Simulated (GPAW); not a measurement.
# XANES of TiPd at the Pd L₃ edge

TiPd (space group Pm3̄m, No. 221), a = 3.180 Å. The nearest neighbours of the Pd atom in question are eight Ti at 2.75 Å and six Pd at 3.18 Å. GPAW gave the spectrum, with LDA and dipole transitions into the empty bands. One of the 8 atoms of the repeated cell carries a core hole, and the excited electron sits in the lowest empty state. The lines are broadened by a Gaussian of 2.25 eV full width that widens to 3.5 eV at 25 eV.

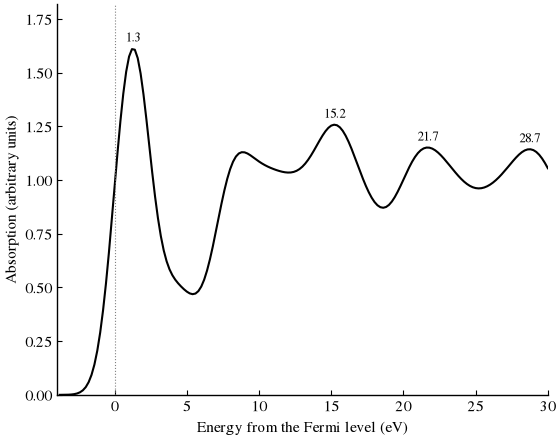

An L₃ edge shows transitions from the 2p level into empty d and, weakly, s states on the absorbing atom. The strongest maximum lies 1.3 eV above the Fermi level; further maxima stand at 8.9 eV, 15.2 eV, 21.7 eV and 28.7 eV (70 %, 78 %, 71 % and 71 % of its height). Only the L₃ part is shown: the L₂ edge isn't added. With holes 5.5 Å apart the shape may not be converged with the size of the cell.

Values given without a source come from calculations.

Measured cost of the runs behind these results (GPAW, LDA, TiPd, cutoff 430 eV), all on 4 MPI ranks of Intel Xeon Platinum 8375C at 2.90GHz (Ice Lake), shared host:

| run | atoms | k-mesh | spectrum's k-mesh | empty bands | core hole | wall time |
| --- | --- | --- | --- | --- | --- | --- |
| SCF | 2 | 8×8×8 | – | – | – | 7.5 s |
| core-level spectrum | 8 | 6×6×6 | 6×6×6 | 120 | XCH | 55 s |
